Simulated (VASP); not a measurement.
## A VASP study of TePb (optB86b-vdW): structure first, properties next

What structure and properties does optB86b-vdW give TePb, and how near are they to the measured ones? The steps: relaxing cell and atoms (optB86b-vdW), second relaxation, single point with fields (optB86b-vdW), band structure (optB86b-vdW), density of states (optB86b-vdW), vibrations at Γ (optB86b-vdW), response to an electric field (optB86b-vdW) and independent-particle dielectric function (optB86b-vdW). Left out of this account: 1 further run (relaxation: it shows nothing beyond the runs told). The start is a cell from a database of measured crystal structures.

Main program and level: VASP 6.6.1; optB86b-vdW; plane waves and PAW (Te, Pb_d).

Experimental background.

For PbTe, rocksalt (melt-grown single-crystal fragment, about 42 um across, 125 K), “Correlated local dipoles in PbTe” (2017, arxiv:1709.02863) gives, by single-crystal x-ray diffraction: lattice constant a (cubic lattice constant a at 125 K) 6.4397 ± 0.0001 Å.

“Lattice Properties of PbX (X = S, Se, Te): Experimental Studies and ab initio Calculations Including Spin-Orbit Effects” (2008, arxiv:0808.3152) quotes from earlier work for PbTe, rock salt (bulk crystal, 5 K): infrared mode (TO at Gamma) 18 cm⁻¹ [soft, strongly anharmonic mode near a ferroelectric instability].

## (1) Starting point

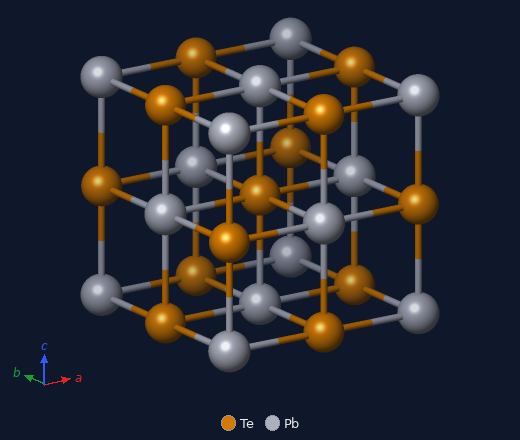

Start, viewed from a free direction; tellurium orange, lead light grey. This picture shows the conventional cell, with its axes. Some periodic images of atoms are drawn too.

## (2) Relaxing cell and atoms (optB86b-vdW)

Properties are meant for the cell that this level of theory prefers, so cell and atoms are relaxed first (ISIF = 3) until forces and stress are small; EDIFFG sets the threshold. optB86b-vdW pairs nonlocal correlation with a less repulsive exchange of B86b form. LUSE_VDW switches on a nonlocal correlation term for dispersion.

INCAR

```
SYSTEM = TePb
PREC = Accurate
ENCUT = 400
EDIFF = 1E-06
NELM = 100
ISMEAR = 0
SIGMA = 0.05
LREAL = .FALSE.
ALGO = Normal
GGA = MK
AGGAC = 0
LUSE_VDW = .TRUE.
PARAM1 = 0.1234
PARAM2 = 1
LASPH = .TRUE.
NBANDS = 16
LORBIT = 11
LWAVE = .FALSE.
LCHARG = .FALSE.
KPAR = 2
IBRION = 2
NSW = 60
ISIF = 3
EDIFFG = -0.01
```

POSCAR

```
TePb
1.0
    0.0000000000      3.2310000000      3.2310000000
    3.2310000000      0.0000000000      3.2310000000
    3.2310000000      3.2310000000      0.0000000000
Te Pb
1 1
Direct
    0.5000000000      0.5000000000      0.5000000000
    0.0000000000      0.0000000000      0.0000000000
```

KPOINTS

```
Automatic mesh
0
Gamma
7 7 7
0 0 0
```

The projector-augmented-wave data sets are Te and Pb_d (PBE family, release 64).

Command:

```sh
$ mpirun -np 2 vasp_std
```

The program printed:

```text
[banner, memory and clock lines left out]
running    2 mpi-ranks, on    1 nodes
 distrk:  each k-point on    1 cores,    2 groups
 distr:  one band on    1 cores,    1 groups

 POSCAR found type information on POSCAR TePb
 POSCAR found :  2 types and       2 ions
|                                                                             |
|               ----> ADVICE to this user running VASP <----                  |
|                                                                             |
|     You have switched on vdW-DFT.                                           |
|     This routine was written and supplied by Jiri Klimes. We recommend      |
|     that you carefully read and cite the following publications:            |
|       J. Klimes, D.R. Bowler, A. Michelides                                 |
|          J. Phys.: Cond Matt. 22 022201 (2010)                              |
|       J. Klimes, D.R. Bowler, A. Michelides                                 |
|          Phys. Rev. B. 83, 195131 (2011)                                    |
|     and references therein.                                                 |
|                                                                             |

|                                                                             |
|               ----> ADVICE to this user running VASP <----                  |
|                                                                             |
|     You enforced a specific xc type in the INCAR file but a different       |
|     [... a line on the potential file left out ...]
|     I HOPE YOU KNOW WHAT YOU ARE DOING!                                     |
|                                                                             |

 LDA part: xc-table for (Slater+PW92), standard interpolation
 POSCAR, INCAR and KPOINTS ok, starting setup
 FFT: planning ... GRIDC
 FFT: planning ... GRID_SOFT
 FFT: planning ... GRID
 WAVECAR not read
 entering main loop
       N       E                     dE             d eps       ncg     rms          rms(c)
DAV:   1     0.146034217767E+03    0.14603E+03   -0.80936E+03   640   0.993E+02
DAV:   2     0.656296994102E+01   -0.13947E+03   -0.13682E+03   680   0.280E+02
DAV:   3    -0.248946232393E+01   -0.90524E+01   -0.90349E+01   888   0.787E+01
DAV:   4    -0.269279874470E+01   -0.20334E+00   -0.20331E+00   792   0.148E+01
DAV:   5    -0.270069661260E+01   -0.78979E-02   -0.78978E-02   952   0.233E+00    0.329E+00
DAV:   6    -0.257709086033E+01    0.12361E+00   -0.29984E-01   896   0.384E+00    0.204E+00
DAV:   7    -0.257483309357E+01    0.22578E-02   -0.82717E-02   816   0.141E+00    0.904E-01
DAV:   8    -0.257678851211E+01   -0.19554E-02   -0.89297E-03   800   0.962E-01    0.124E-01
DAV:   9    -0.257677989601E+01    0.86161E-05   -0.10202E-03   984   0.319E-01    0.432E-02
DAV:  10    -0.257682042633E+01   -0.40530E-04   -0.13573E-04   736   0.857E-02    0.215E-02
DAV:  11    -0.257682818653E+01   -0.77602E-05   -0.18950E-05   848   0.286E-02    0.964E-03
DAV:  12    -0.257682829160E+01   -0.10508E-06   -0.93831E-07   584   0.109E-02
   1 F= -.25768283E+01 E0= -.25768283E+01  d E =-.257683E+01
 curvature:   0.00 expect dE= 0.000E+00 dE for cont linesearch  0.000E+00
 trial: gam= 0.00000 g(F)=  0.817E-61 g(S)=  0.891E-02 ort = 0.000E+00 (trialstep = 0.100E+01)
 search vector abs. value=  0.891E-02
 bond charge predicted
       N       E                     dE             d eps       ncg     rms          rms(c)
DAV:   1    -0.269468400762E+01   -0.11786E+00   -0.36187E+00   808   0.313E+01    0.179E+00
DAV:   2    -0.259718373707E+01    0.97500E-01   -0.18967E-01   808   0.711E+00    0.671E-01
DAV:   3    -0.257964967673E+01    0.17534E-01   -0.73303E-02   824   0.405E+00    0.146E-01
DAV:   4    -0.257969973323E+01   -0.50056E-04   -0.11798E-03   720   0.329E-01    0.113E-01
DAV:   5    -0.257970007802E+01   -0.34479E-06   -0.30242E-04   792   0.151E-01    0.321E-02
DAV:   6    -0.257969421448E+01    0.58635E-05   -0.30422E-05   896   0.847E-02    0.769E-03
DAV:   7    -0.257969575467E+01   -0.15402E-05   -0.13116E-06   584   0.868E-03    0.109E-03
DAV:   8    -0.257969586631E+01   -0.11164E-06   -0.10853E-07   376   0.403E-03
   2 F= -.25796959E+01 E0= -.25796959E+01  d E =-.286757E-02
 trial-energy change:   -0.002868  1 .order   -0.002883   -0.008908    0.003143
 step:   0.7378(harm=  0.7392)  dis= 0.00000  next Energy=    -2.580108 (dE=-0.328E-02)
 bond charge predicted
       N       E                     dE             d eps       ncg     rms          rms(c)
DAV:   1    -0.258808226493E+01   -0.83865E-02   -0.24227E-01   808   0.780E+00    0.475E-01
DAV:   2    -0.258126128103E+01    0.68210E-02   -0.13230E-02   800   0.190E+00    0.175E-01
DAV:   3    -0.258009220021E+01    0.11691E-02   -0.48698E-03   840   0.104E+00    0.368E-02
DAV:   4    -0.258010048421E+01   -0.82840E-05   -0.78772E-05   688   0.814E-02    0.286E-02
DAV:   5    -0.258010655577E+01   -0.60716E-05   -0.21100E-05   768   0.394E-02    0.762E-03
DAV:   6    -0.258010625012E+01    0.30565E-06   -0.17164E-06   520   0.205E-02
   3 F= -.25801063E+01 E0= -.25801063E+01  d E =-.327796E-02
 curvature:  -0.37 expect dE=-0.103E-07 dE for cont linesearch -0.103E-07
 trial: gam=-0.00177 g(F)=  0.205E-62 g(S)=  0.279E-07 ort = 0.158E-04 (trialstep = 0.948E+00)
 search vector abs. value=  0.100E-09
 reached required accuracy - stopping structural energy minimisation
```

It took 2.5 min on 2 MPI ranks of Intel Xeon Platinum 8488C (Sapphire Rapids), shared host; peak memory 0.69 GiB.

Lines that name or quote the potential files are left out of all logs, and their timing lines are given in words.

OUTCAR, selected parts (step 2):

```text
ion  position               nearest neighbor table
   1  0.500  0.500  0.500-   2 3.23   2 3.23   2 3.23   2 3.23   2 3.23   2 3.23
   2  0.000  0.000  0.000-   1 3.23   1 3.23   1 3.23   1 3.23   1 3.23   1 3.23

  LATTYP: Found a face centered cubic cell.
 ALAT       =     6.4620000000

 Subroutine GETGRP returns: Found 48 space group operations
 (whereof 48 operations were pure point group operations)

The static configuration has the point symmetry O_h .

 Found     20 irreducible k-points:

   k-points           NKPTS =     20   k-points in BZ     NKDIM =     20   number of bands    NBANDS=     16

   dimension x,y,z NGX =    30 NGY =   30 NGZ =   30
   dimension x,y,z NGXF=    60 NGYF=   60 NGZF=   60

   ENCUT  =  400.0 eV  29.40 Ry    5.42 a.u.   7.45  7.45  7.45*2*pi/ulx,y,z

   NELECT =      20.0000    total number of electrons

 k-points in reciprocal lattice and weights: Automatic mesh
   0.00000000  0.00000000  0.00000000       0.003
   0.14285714  0.00000000  0.00000000       0.023
   0.28571429  0.00000000  0.00000000       0.023
   0.42857143  0.00000000  0.00000000       0.023
   0.14285714  0.14285714  0.00000000       0.017
   0.28571429  0.14285714  0.00000000       0.070
   0.42857143  0.14285714  0.00000000       0.070
  -0.42857143  0.14285714  0.00000000       0.070
  -0.28571429  0.14285714  0.00000000       0.070
[...]
-0.42857143  0.42857143  0.14285714       0.070
  -0.28571429  0.42857143  0.14285714       0.070

 average (electrostatic) potential at core
       1 -88.4341       2 -91.8627

 E-fermi :   5.3831

 k-point     1 :       0.0000    0.0000    0.0000
  band No.  band energies     occupation
    ...
      6      -6.5900      2.00000
      7      -0.4230      2.00000
      8       4.0198      2.00000
      9       4.0198      2.00000
     10       4.0198      2.00000
     11       9.2930      0.00000
     12       9.2930      0.00000
     13       9.2930      0.00000
     14      11.1639      0.00000
     15      11.1639      0.00000
    ...

 k-point     2 :       0.1429    0.0000    0.0000
  band No.  band energies     occupation
    ...
      6      -6.4202      2.00000
      7      -0.9362      2.00000
      8       4.0717      2.00000
      9       4.0717      2.00000
     10       4.2918      2.00000
     11       8.3844      0.00000
     12       8.5922      0.00000
     13       8.5922      0.00000
     14      11.0064      0.00000
     15      11.5347      0.00000
    ...

 k-point     3 :       0.2857    0.0000    0.0000
  band No.  band energies     occupation
    ...
      6      -5.9411      2.00000
      7      -2.0382      2.00000
      8       4.2307      2.00000
      9       4.2307      2.00000
     10       4.7640      2.00000
     11       7.1061      0.00000
     12       7.4711      0.00000
     13       7.4711      0.00000
     14      11.5424      0.00000
     15      12.5430      0.00000
    ...

Total vdW correction in eV:      3.7710813

  Total        0.0006207      0.0006207      0.0006207      0.0000000      0.0000000      0.0000000
  in kB        0.0144701      0.0144701      0.0144701      0.0000000      0.0000000      0.0000000
  external PRESSURE =       0.0144701 kB  Pullay stress =       0.0000000 kB

  energy-cutoff  :      400.00
  volume of cell :       68.73
      direct lattice vectors                 reciprocal lattice vectors
     0.000000000  3.251173424  3.251173424    -0.153790627  0.153790627  0.153790627
     3.251173424 -0.000000000  3.251173424     0.153790627 -0.153790627  0.153790627
     3.251173424  3.251173424 -0.000000000     0.153790627  0.153790627 -0.153790627

 POSITION                                       TOTAL-FORCE (eV/Angst)
 -----------------------------------------------------------------------------------
      3.25117      3.25117      3.25117        -0.000000     -0.000000      0.000000
      0.00000      0.00000      0.00000         0.000000      0.000000     -0.000000
 -----------------------------------------------------------------------------------
    total drift:                               -0.000000      0.000000      0.000000

  FREE ENERGIE OF THE ION-ELECTRON SYSTEM (eV)
  ---------------------------------------------------
  free  energy   TOTEN  =        -2.5801062501 eV

  energy  without entropy=       -2.5801062501  energy(sigma->0) =       -2.58010625

Total vdW correction in eV:      3.7711039

 reached required accuracy - stopping structural energy minimisation

 total charge
# of ion       s       p       d       tot
------------------------------------------
    1        1.375   1.994   0.017   3.387
    2        1.453   0.575   9.829  11.857
--------------------------------------------------
tot          2.829   2.569   9.846  15.244

[... 3 further parts left out ...]
```

The gap is read on the k-mesh alone, so it is an upper bound where the band edges lie off the mesh. The PAW data sets were made with PBE, which is usual practice but a small mismatch for other functionals. The run keeps the 48 symmetry operations of its start, so it cannot find a distortion of lower symmetry.

Relaxation path:

| step | energy less that of the first step (eV) | largest force (eV/Å) | pressure (GPa) | volume (Å³) |
| --- | --- | --- | --- | --- |
| 1 | 0.0000 | 0.0000 | 0.83 | 67.46 |
| 2 | -0.0029 | 0.0000 | -0.29 | 69.19 |
| 3 | -0.0033 | 0.0000 | 0.00 | 68.73 |

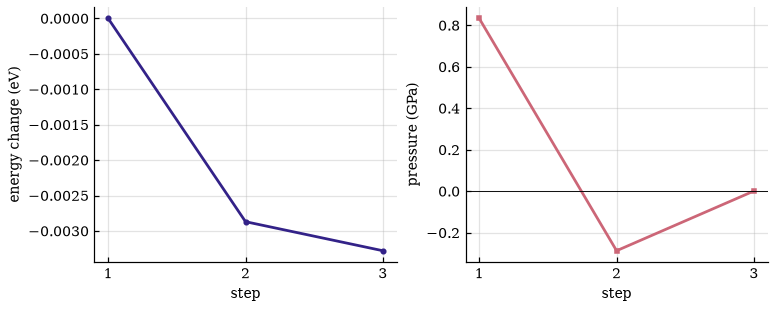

Energy and pressure along the relaxation.

| conventional cell, symmetrised | before | after | change |
| --- | --- | --- | --- |
| a (Å) | 6.462 | 6.502 | +0.6 % |
| b (Å) | 6.462 | 6.502 | +0.6 % |
| c (Å) | 6.462 | 6.502 | +0.6 % |
| volume (Å³/atom) | 33.73 | 34.37 | +1.9 % |

The relaxed structure:

```xyz
2
Lattice="0.0000 3.2512 3.2512 3.2512 0.0000 3.2512 3.2512 3.2512 0.0000" Properties=species:S:1:pos:R:3 pbc="T T T"
Te    3.2512    3.2512    3.2512
Pb    0.0000    0.0000    0.0000
```

This step gave:

| Property | Result |
| --- | --- |
| electrons | 20 |
| bands | 16 |
| irreducible k-points | 20 |
| symmetry operations | 48 |
| free energy (TOTEN) | -2.580 eV |
| Fermi energy | 5.383 eV |
| pressure | 0.001447 GPa |
| metallic | no |
| valence top at k | 0.4286, 0, 0 |
| conduction bottom at k | 0.4286, 0, 0 |
| least direct gap at k | 0.4286, 0, 0 |
| SCF cycles over all ionic steps | 26 |
| gap on the k-mesh | 1.035 eV |
| least direct gap on the k-mesh | 1.035 eV |

It ends with forces that vanish by symmetry and a pressure of 0.00 GPa. The volume lies +1.9 % from that of the database's start.

## (3) Second relaxation

A relaxation keeps the plane waves of the cell it began with, so it is repeated from the new cell, on a basis made for it.

INCAR is that of step 2.

POSCAR

```
TePb
1.0
    0.0000000000      3.2511734240      3.2511734240
    3.2511734240      0.0000000000      3.2511734240
    3.2511734240      3.2511734240      0.0000000000
Te Pb
1 1
Direct
    0.5000000000      0.5000000000      0.5000000000
    0.0000000000      0.0000000000      0.0000000000
```

KPOINTS is that of step 2.

Command:

```sh
$ mpirun -np 2 vasp_std
```

The program printed:

```text
[banner, memory and clock lines left out]
running    2 mpi-ranks, on    1 nodes
 distrk:  each k-point on    1 cores,    2 groups
 distr:  one band on    1 cores,    1 groups

 POSCAR found type information on POSCAR TePb
 POSCAR found :  2 types and       2 ions
 [... a notice as in an earlier step ...]

 [... a notice as in an earlier step ...]

 LDA part: xc-table for (Slater+PW92), standard interpolation
 POSCAR, INCAR and KPOINTS ok, starting setup
 FFT: planning ... GRIDC
 FFT: planning ... GRID_SOFT
 FFT: planning ... GRID
 WAVECAR not read
 entering main loop
       N       E                     dE             d eps       ncg     rms          rms(c)
DAV:   1     0.144157469236E+03    0.14416E+03   -0.78323E+03   648   0.987E+02
DAV:   2     0.591482855910E+01   -0.13824E+03   -0.13489E+03   712   0.279E+02
DAV:   3    -0.249849851271E+01   -0.84133E+01   -0.83939E+01   848   0.761E+01
DAV:   4    -0.270661207447E+01   -0.20811E+00   -0.20809E+00   856   0.148E+01
DAV:   5    -0.271249707676E+01   -0.58850E-02   -0.58850E-02   880   0.192E+00    0.315E+00
DAV:   6    -0.258069019945E+01    0.13181E+00   -0.32336E-01   912   0.394E+00    0.195E+00
DAV:   7    -0.257837762188E+01    0.23126E-02   -0.83860E-02   808   0.139E+00    0.889E-01
DAV:   8    -0.258050137698E+01   -0.21238E-02   -0.88760E-03   808   0.958E-01    0.122E-01
DAV:   9    -0.258049409978E+01    0.72772E-05   -0.10761E-03   968   0.312E-01    0.411E-02
DAV:  10    -0.258053510963E+01   -0.41010E-04   -0.13292E-04   776   0.819E-02    0.220E-02
DAV:  11    -0.258054469395E+01   -0.95843E-05   -0.21553E-05   840   0.301E-02    0.945E-03
DAV:  12    -0.258054480027E+01   -0.10632E-06   -0.11676E-06   592   0.114E-02
   1 F= -.25805448E+01 E0= -.25805448E+01  d E =-.258054E+01
 curvature:   0.00 expect dE= 0.000E+00 dE for cont linesearch  0.000E+00
 trial: gam= 0.00000 g(F)=  0.387E-62 g(S)=  0.201E-06 ort = 0.000E+00 (trialstep = 0.100E+01)
 search vector abs. value=  0.201E-06
 reached required accuracy - stopping structural energy minimisation
```

Elapsed: 53 s, on 2 MPI ranks; peak memory 0.68 GiB.

From OUTCAR (step 3):

```text
  LATTYP: Found a face centered cubic cell.
 ALAT       =     6.5023468480

The static configuration has the point symmetry O_h .

 Found     20 irreducible k-points:

   ENCUT  =  400.0 eV  29.40 Ry    5.42 a.u.   7.50  7.50  7.50*2*pi/ulx,y,z

   NELECT =      20.0000    total number of electrons

 E-fermi :   5.3830

 k-point     1 :       0.0000    0.0000    0.0000
  band No.  band energies     occupation
    ...
      6      -6.5903      2.00000
      7      -0.4232      2.00000
      8       4.0195      2.00000
      9       4.0195      2.00000
     10       4.0195      2.00000
     11       9.2929      0.00000
     12       9.2929      0.00000
     13       9.2929      0.00000
     14      11.1639      0.00000
     15      11.1639      0.00000
    ...

 k-point     2 :       0.1429    0.0000    0.0000
  band No.  band energies     occupation
    ...
      6      -6.4205      2.00000
      7      -0.9364      2.00000
      8       4.0714      2.00000
      9       4.0714      2.00000
     10       4.2915      2.00000
     11       8.3842      0.00000
     12       8.5921      0.00000
     13       8.5921      0.00000
     14      11.0061      0.00000
     15      11.5346      0.00000
    ...

Total vdW correction in eV:      3.7711181

  Total        0.0016679      0.0016679      0.0016679      0.0000000      0.0000000     -0.0000000
  in kB        0.0388795      0.0388795      0.0388795      0.0000000      0.0000000     -0.0000000
  external PRESSURE =       0.0388795 kB  Pullay stress =       0.0000000 kB

  energy-cutoff  :      400.00
  volume of cell :       68.73
      direct lattice vectors                 reciprocal lattice vectors
     0.000000000  3.251173424  3.251173424    -0.153790627  0.153790627  0.153790627
     3.251173424  0.000000000  3.251173424     0.153790627 -0.153790627  0.153790627
     3.251173424  3.251173424  0.000000000     0.153790627  0.153790627 -0.153790627

 POSITION                                       TOTAL-FORCE (eV/Angst)
 -----------------------------------------------------------------------------------
      3.25117      3.25117      3.25117         0.000000      0.000000      0.000000
      0.00000      0.00000      0.00000        -0.000000     -0.000000     -0.000000
 -----------------------------------------------------------------------------------
    total drift:                               -0.000000      0.000000      0.000000

  FREE ENERGIE OF THE ION-ELECTRON SYSTEM (eV)
  ---------------------------------------------------
  free  energy   TOTEN  =        -2.5805448003 eV

  energy  without entropy=       -2.5805448003  energy(sigma->0) =       -2.58054480

Total vdW correction in eV:      3.7711030

 total charge
# of ion       s       p       d       tot
------------------------------------------
    1        1.375   1.995   0.017   3.387
    2        1.453   0.575   9.829  11.857
--------------------------------------------------
tot          2.829   2.569   9.846  15.244

[... 5 parts as in an earlier step ...]

[... 6 further parts left out ...]
```

Little changed from the start: no atom moved by 0.005 Å and no cell edge by 0.1 %.

This step gave:

```
free energy (TOTEN)             : -2.581 eV
pressure                        : 0.003888 GPa
SCF cycles over all ionic steps : 12
```

It ends with forces that vanish by symmetry and a pressure of 0.00 GPa. The volume moved by under 0.01 %: the run met its threshold at the first step.

[end of part 1 of 5]

[Lines on the potential files, build, host, timing and source positions are cut from VASP's logs without a mark.]

[Logs are printed without paths, hosts, clocks, repeated set-up lines and the standing remarks that a program may print on its own settings, such as how far it seeks lower states.]

[Hosts, paths, dates, database ids (printed as entryN), source tags and the programs' standing remarks are cut or masked in the printed files.]

[A measured line is paired with the nearest computed mode of its activity, which favours agreement.]

[In band tables of VASP the shares of atoms and orbitals are scaled to a sum of 1 inside the atoms' spheres.]
